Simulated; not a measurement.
Rb2In3: single-point calculation

Rb2In3 (10 atoms in the cell), computed with DFT, r2SCAN, plane waves, PAW, no spin polarisation.

The structure derives from a Materials Project entry. Figures and captions count atoms from 1; the log counts them from 0 in places.

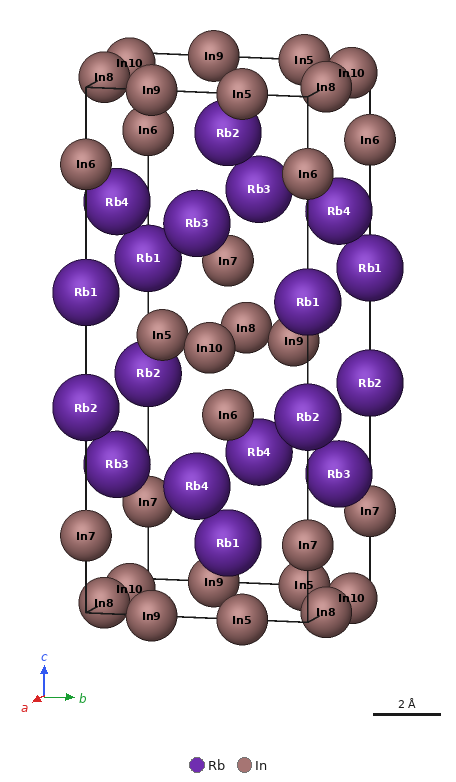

Fig. 1: The input geometry (spheres-only view of the cell 2 times as large as that of the calculation, set on its symmetry axes, seen slightly off an axis; atoms are numbered from 1 in the order of the input).

### Summary

| quantity | value |
| --- | --- |
| outcome | converged |
| space group (tolerance 0.01 Å) | I4/mmm (139) |
| electrons treated | 114 |
| free energy | −46785.6313 eV |
| Fermi energy | 6.447 eV |
| gap on the k-point mesh | 0.29 eV |
| pressure | 0.00 GPa |
| largest force (length of the vector) | 0.001 eV/Å |
| hardware | 4 threads of Intel Xeon (Sapphire Rapids), 176 GiB of memory available, shared host |
| wall time | 64 s (CPU time 4 min) |
| peak memory | 3.2 GiB |

### Remarks

Settings chosen away from the usual ones: kpoints.mp_grid.shift set to [0.5, 0.5, 0.5].

### Input
```yaml
crystal:
  lattice:
    - [-3.45390128, 3.45390128, 7.9722260043]
    - [3.45390128, -3.45390128, 7.9722260043]
    - [3.45390128, 3.45390128, -7.9722260043]
  atoms:
    - { symbol: Rb, position: [0.6095267851, 0.6095267851, 0.0] }
    - { symbol: Rb, position: [0.3904732149, 0.3904732149, 0.0] }
    - { symbol: Rb, position: [0.25, 0.75, 0.5] }
    - { symbol: Rb, position: [0.75, 0.25, 0.5] }
    - { symbol: In, position: [0.7043112066, 0.0, 0.7043112066] }
    - { symbol: In, position: [0.8532682576, 0.8532682576, 0.0] }
    - { symbol: In, position: [0.1467317424, 0.1467317424, 0.0] }
    - { symbol: In, position: [0.0, 0.7043112066, 0.7043112066] }
    - { symbol: In, position: [0.2956887934, 0.0, 0.2956887934] }
    - { symbol: In, position: [0.0, 0.2956887934, 0.2956887934] }
basis:
  ecutwfc: 500
kpoints:
  mp_grid: { grid: [8, 8, 8], shift: [0.5, 0.5, 0.5] }
hamiltonian:
  xc: r2scan
scf:
  occupations: { method: gaussian, width: 0.01 }
output:
  forces: true
  eigenvalues: true
  stress: true
```

Launched with:
```bash
dft run input.yaml --threads 4 --pin off --max-ram 10240MiB --backend cpu --events-out ev --progress --plain --runs-dir out
```

### Output
```
Engine: dft, x86_64-unknown-linux-gnu
Pseudopotentials: kind: paw
Pseudopotential: Rb, paw, valence charge 9, recommended cutoff 500 eV (meta_gga), Rb.paw
Pseudopotential: In, paw, valence charge 13, recommended cutoff 500 eV (meta_gga), In.paw
Functional definition: r2SCAN
  parameter k0 = 0.174
  parameter k1 = 0.065
  parameter a1 = 4.9479
  exchange = r2scan_x(k0 = k0, k1 = k1, a1 = a1)
  correlation = r2scan_c
Crystal: 10 atoms, lattice volume = 380.417 Å³
Basis set: ecut = 500 eV, 9653 PW (Γ), exchange–correlation on 288×288×288 points (64 copies of the dense FFT grid, shifted against one another)
Bands: 69, of which v1, the nominal top of the filled ones, is band 57 counted from 1 (56 counted from 0)
Symmetry: 16 space group operations
Space group: I4/mmm (ITA 139), of the structure as read, at distance tolerance 7.2e-5 Å
k-points: 56 of 512
Non-local potential: Rb, projectors of the file, l = 0: 3, l = 1: 2, l = 2: 2
Non-local potential: In, projectors of the file, l = 0: 2, l = 1: 2, l = 2: 2, l = 3: 2
PAW form: soft (Blöchl's): semilocal exchange-correlation on the pseudo side does not see the compensation charge
PAW frozen core: Rb, regenerated for the run's functional (the file was generated under x = pbe(κ = 0.804, μ = 0.2195149727645171), c = pbe(β = 0.06672455060314922))
PAW frozen core: In, regenerated for the run's functional (the file was generated under x = pbe(κ = 0.804, μ = 0.2195149727645171), c = pbe(β = 0.06672455060314922))
PAW one-centre angular grid: Rb, 302 points (default); XC on 160 Gauss nodes
PAW one-centre angular grid: In, 590 points (default); XC on 289 of its mesh's 2783 points in the sphere
Initial density: superposition of atomic densities (neutral atoms: chi_scale 0, normalization atom), corrected by the library's trained network
Initial wavefunctions: pseudopotential atomic-orbital guess
Functional: x = r2scan, c = r2scan; τ floored in thin density (d = 2e-4 eV/Å³)
SCF iter   1: F=—  HF=-46785.592628 eV  |F-HF|=—  |Δ(HF+E_count)|=         —  Δρ=5.91e-3  dr2=1.22e-1  dr2_τ=2.99e-2  ethr=1.77e-3  ⟨swp⟩=7.8  Hψ=17994  notcnv=0  defer=32
preconditioner: auto → Resta (q_TF=auto, 2.232 Å⁻¹)  ε∞=2.8  [insulator: Δε(μ)=0.241 eV  Ē_g=14.628 eV  σ=0.010 eV  W_gap=1.00  n_scr=76 (ndim 8)  ℏωp=19.6 eV  f_vac=0.015  D(μ)=0.00/eV (n_scr^D=0)  ε∞_Penn≈2.8]
SCF iter   2: F=—  HF=-46785.629888 eV  |F-HF|=—  |Δ(HF+E_count)|=   3.73e-2  Δρ=2.43e-3  dr2=2.16e-2  dr2_τ=8.73e-4  ethr=1.07e-4  ⟨swp⟩=3.0  Hψ=7591  notcnv=0  defer=303
SCF iter   3: F=—  HF=-46785.630744 eV  |F-HF|=—  |Δ(HF+E_count)|=   8.56e-4  Δρ=6.79e-4  dr2=2.06e-3  dr2_τ=1.03e-4  ethr=1.89e-5  ⟨swp⟩=4.1  Hψ=7469  notcnv=0  defer=135
automatic band count: iteration 3 solves 66 bands in place of 69: the levels show a gap, and the empty bands left out lie too high to hold charge; the band table lists the bands solved (type scf.n_extra_bands for more)
SCF iter   4: F=—  HF=-46785.631350 eV  |F-HF|=—  |Δ(HF+E_count)|=   6.05e-4  Δρ=1.58e-4  dr2=1.81e-4  dr2_τ=1.66e-5  ethr=1.81e-6  ⟨swp⟩=3.1  Hψ=5783  notcnv=0  defer=135
SCF iter   5: F=—  HF=-46785.631386 eV  |F-HF|=—  |Δ(HF+E_count)|=   3.64e-5  Δρ=5.06e-5  dr2=1.08e-5  dr2_τ=1.31e-6  ethr=1.59e-7  ⟨swp⟩=2.0  Hψ=6529  notcnv=0  defer=135
SCF iter   6: F=—  HF=-46785.631344 eV  |F-HF|=—  |Δ(HF+E_count)|=   4.18e-5  Δρ=1.08e-5  dr2=5.32e-7  dr2_τ=2.43e-8  ethr=9.51e-9  ⟨swp⟩=2.0  Hψ=6576  notcnv=0  defer=135
SCF iter   7: F=-46785.631345 eV  HF=-46785.631345 eV  |F-HF|=1.06e-8  |Δ(HF+E_count)|=   6.09e-7  Δρ=2.48e-6  dr2=3.78e-8  dr2_τ=2.14e-9  ethr=8.77e-11  ⟨swp⟩=12.2  Hψ=17255  notcnv=0
SCF 1 converged in 7 iterations: F = -46785.631345 eV  dr2 = 3.78e-8
  greatest PAW one-centre occupation: 0.981 electrons in one spin orbital (limit 2), on the In atom at site 6 (counted from 0), in its partial waves of l = 2
```

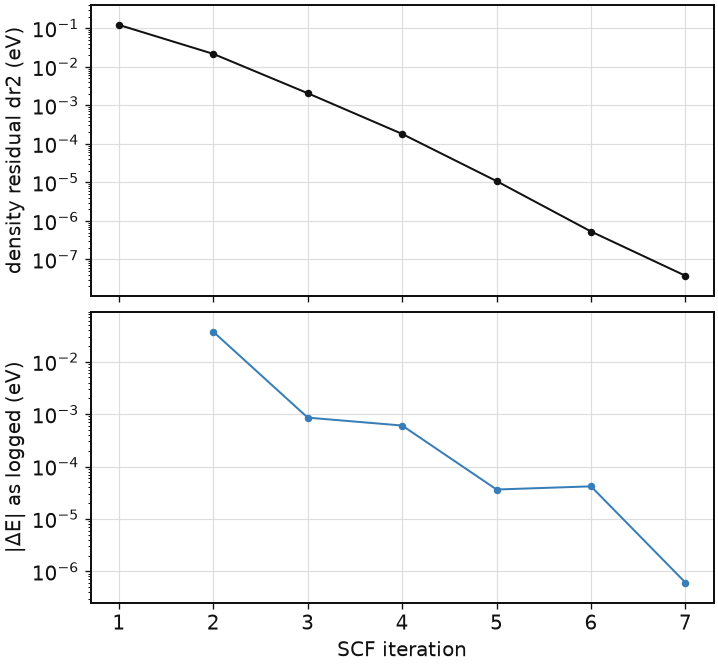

Fig. 2: Convergence of the self-consistent field: density residual dr2 and size of the energy change against the SCF iteration. The residual falls at every step.

```
SCF converged after 7 iterations
Free energy (F): -46785.631345 eV
Harris-Foulkes:  -46785.631345 eV  (|F-HF|=1.06e-8)
Internal energy: -46785.631345 eV  (E = F + TS)
E sigma→0 (E₀):  -46785.631345 eV
Fermi energy:    6.447256 eV
--- Per-component energies (eV) ---
  E_band       = -788.487520
  E_kinetic    = 2225.705591
  E_local      = -11950.029060  (includes V_loc(G=0)·N_el)
  E_nonlocal   = 2886.742123
  E_hartree    = 4614.782591
  E_xc         = -1705.259277
  E_vxc        = -1247.033782  (∫ρ·V_xc dr)
  E_paw        = -35636.043479  (= ΣΔE_a)
  E_vpaw       = -2012.549073  (= ΣTr[D̂ρ^β])
  E_aug_tail   = 0.000045  (compensation charges beyond the density's cutoff)
  E_vtau       = 79.107788  (kinetic-family band-sum trace: ∫τ·v_τ [+ j·A + Jᵃ·Aᵃ] dr)
  E_ewald      = -7226.735444
  E_core_change = 5.205566  (= ΣΔE_core)
  E_smearing   = -0.000000  (= −TS)
  E_closure    = -0.000000  (closes the sum)
  Σ components = -46785.631345   (vs F -46785.631345, Δ=0.00e0)
--- Forces (eV/Å), atoms counted from 1 ---
  atom   1  Rb    -0.00000000     0.00000000    -0.00124175
  atom   2  Rb    -0.00000000     0.00000000     0.00124175
  atom   3  Rb     0.00000000    -0.00000000     0.00000000
  atom   4  Rb    -0.00000000     0.00000000     0.00000000
  atom   5  In    -0.00000000    -0.00031970    -0.00000000
  atom   6  In     0.00000000     0.00000000    -0.00029585
  atom   7  In     0.00000000     0.00000000     0.00029585
  atom   8  In    -0.00031970     0.00000000    -0.00000000
  atom   9  In     0.00000000     0.00031970    -0.00000000
  atom  10  In     0.00031970     0.00000000    -0.00000000
  max |Σ_I F_I| component: 3.11e-17 eV/Å
--- Stress (GPa, compression-positive) ---
        0.002558       0.000000      -0.000000
        0.000000       0.002558       0.000000
       -0.000000       0.000000       0.007727
  P = ⅓ Tr σ = 0.0043 GPa (0.043 kbar)
--- Band table (eV; the first three rows and the last of 56) ---
  k-point 0: bands = ["-23.2829", "-23.2220", "-23.0148", "-23.0121", "-9.1249", "-8.9434", "-8.8766", "-8.8620", "-8.7947", "-8.7513", "-8.7371", "-8.7347", "-8.6987", "-8.6657", "-8.5903", "-8.5636", "-8.5604", "-8.5134", "-8.4712", "-8.4670", "-8.4079", "-8.3578", "-8.3160", "-8.3028", "-8.2961", "-8.2894", "-8.2576", "-8.2560", "-8.2521", "-8.2406", "-8.2318", "-8.1718", "-8.1681", "-8.1425", "-7.1457", "-6.8493", "-6.8456", "-6.8091", "-6.8003", "-6.6447", "-6.5471", "-6.5374", "-6.5350", "-6.5297", "-6.5150", "-6.5004", "-2.1758", "0.9850", "1.0832", "1.3718", "2.6202", "2.6299", "3.9989", "5.3564", "5.4955", "5.6760", "5.9801", "7.2585", "7.7440", "7.8755", "8.0207", "8.6066", "8.8168", "9.0415", "9.4881", "9.6329"]
  k-point 1: bands = ["-23.2824", "-23.2220", "-23.0144", "-23.0129", "-9.0656", "-9.0088", "-8.8789", "-8.8570", "-8.7810", "-8.7572", "-8.7463", "-8.7174", "-8.6927", "-8.6751", "-8.5583", "-8.5547", "-8.5423", "-8.5080", "-8.4750", "-8.4587", "-8.4340", "-8.4172", "-8.3172", "-8.2971", "-8.2893", "-8.2745", "-8.2534", "-8.2519", "-8.2418", "-8.2278", "-8.2205", "-8.1901", "-8.1795", "-8.1746", "-7.1535", "-6.8577", "-6.8420", "-6.8065", "-6.7770", "-6.6779", "-6.5669", "-6.5479", "-6.5349", "-6.5181", "-6.5070", "-6.4860", "-1.9975", "0.5044", "0.7334", "1.1394", "2.9567", "3.7069", "4.7081", "5.0586", "5.0620", "5.2045", "6.1581", "7.2920", "7.9113", "8.0055", "8.3776", "8.4445", "8.8917", "9.0344", "9.3192", "9.3352"]
  k-point 2: bands = ["-23.2820", "-23.2220", "-23.0141", "-23.0137", "-9.0671", "-8.9690", "-8.9079", "-8.8350", "-8.8132", "-8.7396", "-8.7212", "-8.7027", "-8.6906", "-8.6791", "-8.5967", "-8.5253", "-8.5051", "-8.5037", "-8.4831", "-8.4812", "-8.4524", "-8.4303", "-8.3367", "-8.3181", "-8.2982", "-8.2636", "-8.2467", "-8.2445", "-8.2323", "-8.2112", "-8.2111", "-8.2064", "-8.2003", "-8.1735", "-7.1619", "-6.8679", "-6.8369", "-6.7976", "-6.7526", "-6.7139", "-6.5963", "-6.5408", "-6.5350", "-6.5062", "-6.5051", "-6.4764", "-1.7864", "0.2148", "0.2616", "1.1882", "3.2354", "4.4382", "4.7728", "4.9498", "5.1700", "5.5511", "6.2543", "6.9320", "7.6188", "8.0829", "8.3479", "8.4160", "8.6273", "9.0761", "9.1011", "9.2137"]
  k-point 55: bands = ["-23.2818", "-23.2236", "-23.0145", "-23.0120", "-9.1361", "-8.9163", "-8.8800", "-8.8700", "-8.8080", "-8.7490", "-8.7411", "-8.7213", "-8.7007", "-8.6637", "-8.6044", "-8.5665", "-8.5600", "-8.5124", "-8.4709", "-8.4666", "-8.4063", "-8.3288", "-8.3153", "-8.3123", "-8.3092", "-8.2967", "-8.2634", "-8.2548", "-8.2507", "-8.2380", "-8.2371", "-8.1685", "-8.1628", "-8.1348", "-7.1463", "-6.8782", "-6.8777", "-6.7694", "-6.7681", "-6.5915", "-6.5685", "-6.5518", "-6.5489", "-6.5418", "-6.5151", "-6.5028", "-2.1527", "0.8417", "1.0474", "1.9236", "1.9340", "2.7097", "4.3244", "5.4804", "5.6483", "5.8853", "5.8971", "7.2780", "7.3992", "7.5506", "7.7335", "7.9806", "8.4543", "8.6491", "8.7417", "10.1626"]
```

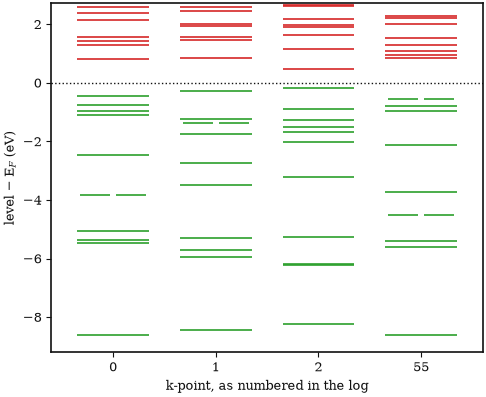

Fig. 3: Kohn–Sham levels near the Fermi level (dotted) at the few k-points that the log prints; levels within 0.02 eV of each other stand side by side. Among these points the highest filled and lowest empty levels are 0.68 eV apart; the gap on the full mesh, 0.29 eV, has an edge at a point that isn't printed.
